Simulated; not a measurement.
**K: single points about a listed cell**

A set of self-consistent runs on K under further strains and shifts, swapped elements, distortions that keep the symmetry, to map its energy surface near the listed cell.

Computed with an electronic-structure code (DFT PBE, scalar-relativistic, plane waves, PAW, unless a step's input says otherwise).

## (1) The structure to begin with

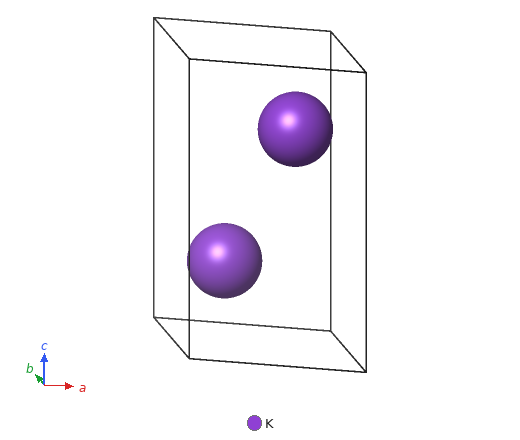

The starting structure, seen slightly off an axis (potassium purple).

As a file:

```
CELL_PARAMETERS angstrom
4.76240 0.00000 0.00000
-2.38120 4.12436 0.00000
0.00000 0.00000 7.82997
ATOMIC_POSITIONS crystal
K 0.33333 0.66667 0.25000
K 0.66667 0.33333 0.75000
```

The structure comes from the Materials Project (structure only).

## (2) A distortion of lower symmetry

Against the listed cell: strain xx, yy, zz, yz, xz, xy = +0.8, +1.2, +2.0, +0.6, +1.0, -0.4 %; atoms moved by 0.10 Å root mean square, at most 0.10 Å.

The input, input.yaml:

```yaml
crystal:
  lattice:
    - [4.8019715313, -0.0169065059, 0.0476239602]
    - [-2.4156272292, 4.1839924466, -1.44463e-05]
    - [0.0782997132, 0.0451789345, 7.9838302564]
  atoms:
    - { symbol: K, position: [0.3117950207, 0.6558975153, 0.2441349508] }
    - { symbol: K, position: [0.6882049793, 0.3441024847, 0.7558650492] }
basis:
  ecutwfc: 420
kpoints:
  mp_grid: { grid: [10, 10, 6] }
hamiltonian:
  xc: pbe
scf:
  occupations: { method: gaussian, width: 0.1 }
output:
  forces: true
  stress: true
  eigenvalues: true
```

On the command line:

```
> dft run input.yaml --threads 1 --pin off --max-ram 1331MiB --backend cpu --events-out ev --progress --plain --runs-dir out
```

Output (excerpt; [...] marks lines left out):

```text
Warning: 2 symmetry operations that the atoms keep within the bar at which the run's group was sought (crystal.symmetry.tolerance 1.0e-5, or twice it) were not taken beside the 2 unitary ones that the detection took (of a slab, those that keep its plane). If the more symmetric cell is [...]
Warning: RAYON_NUM_THREADS=1 ignored (pool sized by the plan → 1); use --threads N
[...]
Pseudopotentials: kind: paw
Pseudopotential: K, paw, valence charge 9, recommended cutoff 420 eV (normal), K.paw
Functional definition: PBE
[...]
Crystal: 2 atoms, lattice volume = 160.060 Å³
Basis set: ecut = 420 eV, 3091 PW (Γ), exchange–correlation on 72×72×108 points (8 copies of the dense FFT grid, shifted against one another)
Bands: 13, of which v1, the nominal top of the filled ones, is band 9 counted from 1 (8 counted from 0)
Symmetry: 2 space group operations
k-points: 304 of 600
[...]
SCF iter   1: F=—  HF=-3075.561072 eV  |F-HF|=—  |Δ(HF+E_count)|=         —  Δρ=3.56e-4  dr2=3.14e-4  ethr=1.77e-3  ⟨swp⟩=6.4  Hψ=26548  notcnv=0
[...]
SCF iter   6: F=-3075.560739 eV  HF=-3075.560740 eV  |F-HF|=1.35e-8  |Δ(HF+E_count)|=   1.47e-7  Δρ=7.13e-6  dr2=9.02e-8  ethr=5.56e-10  ⟨swp⟩=3.6  Hψ=19908  notcnv=0
[...]
SCF converged after 6 iterations
Free energy (F): -3075.560739 eV
[...]
E sigma→0 (E₀):  -3075.556753 eV
Entropy (-TS):   -0.007974 eV (-3.987 meV/atom)
Fermi energy:    1.418354 eV
[...]
--- Forces (eV/Å), atoms counted from 1 ---
  atom   1  K      0.01071694     0.00618792     0.02752467
  atom   2  K     -0.01071694    -0.00618792    -0.02752467
[...]
--- Stress (GPa, compression-positive) ---
       -0.181717       0.039004      -0.019563
        0.039004      -0.226759      -0.011288
       -0.019563      -0.011288      -0.295349
  P = ⅓ Tr σ = -0.2346 GPa (-2.346 kbar)
--- Band table (eV; the first three rows and the last of 304) ---
  k-point 0: bands = ["-30.7469", "-30.7445", "-14.2505", "-14.2104", "-14.2077", "-14.2028", "-14.2027", "-14.2025", "-0.6083", "1.7005", "1.9107", "5.4246", "5.4538"]
[...]
```

It took 31 s on 1 thread of an Arm CPU, shared host; peak memory 0.75 GiB.

## (3) A change within the space group

The change: strain xx, yy, zz, yz, xz, xy = -2.4, -2.4, -3.9, +0.0, +0.0, +0.0 %.

The input, input.yaml:

```yaml
crystal:
  lattice:
    - [4.6496701066, 0.0, 0.0]
    - [-2.3248350533, 4.0267324315, 0.0]
    - [0.0, 0.0, 7.5271863291]
  atoms:
    - { symbol: K, position: [0.33333333, 0.66666667, 0.25] }
    - { symbol: K, position: [0.66666667, 0.33333333, 0.75] }
basis:
  ecutwfc: 420
kpoints:
  mp_grid: { grid: [12, 12, 6] }
hamiltonian:
  xc: pbe
scf:
  occupations: { method: gaussian, width: 0.1 }
output:
  forces: true
  stress: true
  eigenvalues: true
```

On the command line:

```
> dft run input.yaml --threads 1 --pin off --max-ram 1331MiB --backend cpu --events-out ev --progress --plain --runs-dir out
```

Output (excerpt; [...] marks lines left out):

```text
Warning: RAYON_NUM_THREADS=1 ignored (pool sized by the plan → 1); use --threads N
[...]
[... 3 set-up lines as earlier in the session ...]
[...]
Crystal: 2 atoms, lattice volume = 140.931 Å³
Basis set: ecut = 420 eV, 2767 PW (Γ), exchange–correlation on 64×64×108 points (8 copies of the dense FFT grid, shifted against one another)
Bands: 13, of which v1, the nominal top of the filled ones, is band 9 counted from 1 (8 counted from 0)
Symmetry: 24 space group operations
Space group: P63/mmc (ITA 194), of the structure as read, at distance tolerance 5.2e-5 Å
k-points: 76 of 864
[...]
SCF iter   1: F=—  HF=-3075.570573 eV  |F-HF|=—  |Δ(HF+E_count)|=         —  Δρ=3.23e-4  dr2=2.11e-4  ethr=1.77e-3  ⟨swp⟩=6.3  Hψ=6434  notcnv=0
[...]
SCF iter   6: F=-3075.569580 eV  HF=-3075.569580 eV  |F-HF|=6.79e-10  |Δ(HF+E_count)|=   1.55e-9  Δρ=7.35e-6  dr2=7.41e-8  ethr=5.56e-10  ⟨swp⟩=3.5  Hψ=4476  notcnv=0
[...]
SCF converged after 6 iterations
Free energy (F): -3075.569580 eV
[...]
E sigma→0 (E₀):  -3075.565825 eV
Entropy (-TS):   -0.007511 eV (-3.755 meV/atom)
Fermi energy:    1.919369 eV
[...]
--- Forces (eV/Å), atoms counted from 1 ---
  atom   1  K      0.00000000     0.00000000     0.00000000
  atom   2  K     -0.00000000    -0.00000000     0.00000000
[...]
--- Stress (GPa, compression-positive) ---
        0.173926      -0.000000       0.000000
        0.000000       0.173926       0.000000
        0.000000       0.000000       0.224944
  P = ⅓ Tr σ = 0.1909 GPa (1.909 kbar)
--- Band table (eV; the first three rows and the last of 76) ---
  k-point 0: bands = ["-30.1592", "-30.1544", "-13.6862", "-13.6188", "-13.6188", "-13.6076", "-13.6076", "-13.6069", "-0.2790", "2.2869", "2.5343", "6.0351", "6.0351"]
[...]
```

Wall time 8.1 s (1 thread of an Arm CPU, shared host); peak memory 0.4 GiB.

## (4) A change within a subgroup

Against the listed cell: strain xx, yy, zz, yz, xz, xy = -1.3, -1.3, -0.2, -1.0, +0.6, +0.0 %; atoms moved by 0.03 Å root mean square, at most 0.03 Å.

The input, input.yaml:

```yaml
crystal:
  lattice:
    - [4.7013897274, 0.0010953511, 0.027479025]
    - [-2.3497462618, 4.0698616853, -0.0549830719]
    - [0.0451789345, -0.0782997132, 7.8165037693]
  atoms:
    - { symbol: K, position: [0.326059467, 0.6630297385, 0.25] }
    - { symbol: K, position: [0.673940533, 0.3369702615, 0.75] }
basis:
  ecutwfc: 420
kpoints:
  mp_grid: { grid: [10, 10, 6] }
hamiltonian:
  xc: pbe
scf:
  occupations: { method: gaussian, width: 0.1 }
output:
  forces: true
  stress: true
  eigenvalues: true
```

On the command line:

```
> dft run input.yaml --threads 1 --pin off --max-ram 1331MiB --backend cpu --events-out ev --progress --plain --runs-dir out
```

Output (excerpt; [...] marks lines left out):

```text
Warning: 2 symmetry operations that the atoms keep within the bar at which the run's group was sought (crystal.symmetry.tolerance 1.0e-5, or twice it) were not taken beside the 2 unitary ones that the detection took (of a slab, those that keep its plane). If the more symmetric cell is [...]
Warning: RAYON_NUM_THREADS=1 ignored (pool sized by the plan → 1); use --threads N
[...]
[... 3 set-up lines as earlier in the session ...]
[...]
Crystal: 2 atoms, lattice volume = 149.561 Å³
Basis set: ecut = 420 eV, 2913 PW (Γ), exchange–correlation on 64×64×108 points (8 copies of the dense FFT grid, shifted against one another)
Bands: 13, of which v1, the nominal top of the filled ones, is band 9 counted from 1 (8 counted from 0)
[... 1 set-up line as earlier in the session ...]
Space group: P-1 (ITA 2), of the structure as read, at distance tolerance 5.3e-5 Å
k-points: 304 of 600
[...]
SCF iter   1: F=—  HF=-3075.573201 eV  |F-HF|=—  |Δ(HF+E_count)|=         —  Δρ=3.28e-4  dr2=1.87e-4  ethr=1.77e-3  ⟨swp⟩=6.3  Hψ=26173  notcnv=0
[...]
SCF iter   6: F=-3075.572490 eV  HF=-3075.572490 eV  |F-HF|=2.11e-9  |Δ(HF+E_count)|=   4.88e-8  Δρ=6.19e-6  dr2=5.62e-8  ethr=5.56e-10  ⟨swp⟩=3.8  Hψ=18720  notcnv=0
[...]
SCF converged after 6 iterations
Free energy (F): -3075.572490 eV
[...]
E sigma→0 (E₀):  -3075.568545 eV
Entropy (-TS):   -0.007889 eV (-3.945 meV/atom)
Fermi energy:    1.679056 eV
[...]
--- Forces (eV/Å), atoms counted from 1 ---
  atom   1  K      0.00298787     0.00172381    -0.00000012
  atom   2  K     -0.00298787    -0.00172381     0.00000012
[...]
--- Stress (GPa, compression-positive) ---
        0.014457       0.011885      -0.013265
        0.011885       0.000751       0.022991
       -0.013265       0.022991      -0.122143
  P = ⅓ Tr σ = -0.0356 GPa (-0.356 kbar)
--- Band table (eV; the first three rows and the last of 304) ---
  k-point 0: bands = ["-30.4399", "-30.4367", "-13.9522", "-13.9008", "-13.8994", "-13.8923", "-13.8923", "-13.8922", "-0.4400", "1.9607", "2.1833", "5.7544", "5.7732"]
[...]
```

It took 33 s on 1 thread of an Arm CPU, shared host; peak memory 0.71 GiB.

## (5) Substitution of an element, cell strained: K → Rb, first probe

The change: Rb takes all sites of K, and lengths are scaled by 1.050 as a first guess of the size; strain xx, yy, zz, yz, xz, xy = -0.5, -0.5, +5.5, +0.0, +0.0, +0.0 %.

The input, input.yaml:

```yaml
crystal:
  lattice:
    - [4.9784309723, 0.0, 0.0]
    - [-2.4892154862, 4.311447693, 0.0]
    - [0.0, 0.0, 8.6785635546]
  atoms:
    - { symbol: Rb, position: [0.33333333, 0.66666667, 0.25] }
    - { symbol: Rb, position: [0.66666667, 0.33333333, 0.75] }
basis:
  ecutwfc: 420
kpoints:
  mp_grid: { grid: [6, 6, 2] }
hamiltonian:
  xc: pbe
scf:
  occupations: { method: gaussian, width: 0.1 }
output:
  forces: true
  stress: true
  eigenvalues: true
```

On the command line:

```
> dft run input.yaml --threads 1 --pin off --max-ram 1331MiB --backend cpu --events-out ev --progress --plain --runs-dir out
```

Output (excerpt; [...] marks lines left out):

```text
[...]
SCF converged after 6 iterations
Free energy (F): -6534.717868 eV
[...]
E sigma→0 (E₀):  -6534.715569 eV
Entropy (-TS):   -0.004598 eV (-2.299 meV/atom)
Fermi energy:    1.972914 eV
[...]
--- Forces (eV/Å), atoms counted from 1 ---
  atom   1  Rb    -0.00000000     0.00000000     0.00000000
  atom   2  Rb     0.00000000    -0.00000000    -0.00000000
[...]
--- Stress (GPa, compression-positive) ---
        0.137023      -0.000000       0.000000
       -0.000000       0.137023      -0.000000
        0.000000      -0.000000      -0.436620
  P = ⅓ Tr σ = -0.0542 GPa (-0.542 kbar)
--- Band table (eV; the first three rows and the last of 14) ---
  k-point 0: bands = ["-27.0632", "-27.0608", "-11.1832", "-11.1149", "-11.1149", "-11.1110", "-11.1068", "-11.1068", "-0.0939", "1.8113", "2.3205", "5.0943", "5.4145"]
[...]
```

It took 3.5 s on 1 thread of an Arm CPU, shared host; peak memory 0.34 GiB.

## (6) One element swapped, cell strained: K → Rb

input.yaml: that of step 5 with these lines changed.

```diff
@@ -11,3 +11,3 @@
 kpoints:
-  mp_grid: { grid: [6, 6, 2] }
+  mp_grid: { grid: [12, 12, 6] }
 hamiltonian:
```

On the command line:

```
> dft run input.yaml --threads 1 --pin off --max-ram 1331MiB --backend cpu --events-out ev --progress --plain --runs-dir out
```

Output (excerpt; [...] marks lines left out):

```text
Warning: RAYON_NUM_THREADS=1 ignored (pool sized by the plan → 1); use --threads N
[...]
[... 1 set-up line as earlier in the session ...]
Pseudopotential: Rb, paw, valence charge 9, recommended cutoff 420 eV (normal), Rb.paw
[... 1 set-up line as earlier in the session ...]
[...]
Crystal: 2 atoms, lattice volume = 186.279 Å³
Basis set: ecut = 420 eV, 3671 PW (Γ), exchange–correlation on 72×72×120 points (8 copies of the dense FFT grid, shifted against one another)
Bands: 13, of which v1, the nominal top of the filled ones, is band 9 counted from 1 (8 counted from 0)
[... 1 set-up line as earlier in the session ...]
Space group: P63/mmc (ITA 194), of the structure as read, at distance tolerance 5.7e-5 Å
k-points: 76 of 864
[...]
SCF iter   1: F=—  HF=-6534.697821 eV  |F-HF|=—  |Δ(HF+E_count)|=         —  Δρ=2.89e-4  dr2=4.64e-4  ethr=1.77e-3  ⟨swp⟩=7.4  Hψ=6565  notcnv=0
[...]
SCF iter   6: F=-6534.698632 eV  HF=-6534.698631 eV  |F-HF|=1.21e-9  |Δ(HF+E_count)|=   1.07e-7  Δρ=4.20e-6  dr2=6.29e-8  ethr=5.56e-10  ⟨swp⟩=4.4  Hψ=5429  notcnv=0
[...]
SCF converged after 6 iterations
Free energy (F): -6534.698632 eV
[...]
E sigma→0 (E₀):  -6534.693917 eV
Entropy (-TS):   -0.009429 eV (-4.715 meV/atom)
Fermi energy:    1.838083 eV
[...]
--- Forces (eV/Å), atoms counted from 1 ---
  atom   1  Rb    -0.00000000     0.00000000     0.00000000
  atom   2  Rb     0.00000000    -0.00000000    -0.00000000
[...]
--- Stress (GPa, compression-positive) ---
        0.047660      -0.000000       0.000000
       -0.000000       0.047660      -0.000000
        0.000000      -0.000000      -0.221561
  P = ⅓ Tr σ = -0.0421 GPa (-0.421 kbar)
--- Band table (eV; the first three rows and the last of 76) ---
  k-point 0: bands = ["-27.0644", "-27.0620", "-11.1854", "-11.1156", "-11.1156", "-11.1132", "-11.1075", "-11.1075", "-0.0944", "1.8111", "2.3199", "5.0940", "5.4141"]
[...]
```

Run time: 9 s. Hardware: 1 thread of an Arm CPU, shared host; peak memory 0.46 GiB.

[end of part 1 of 2]
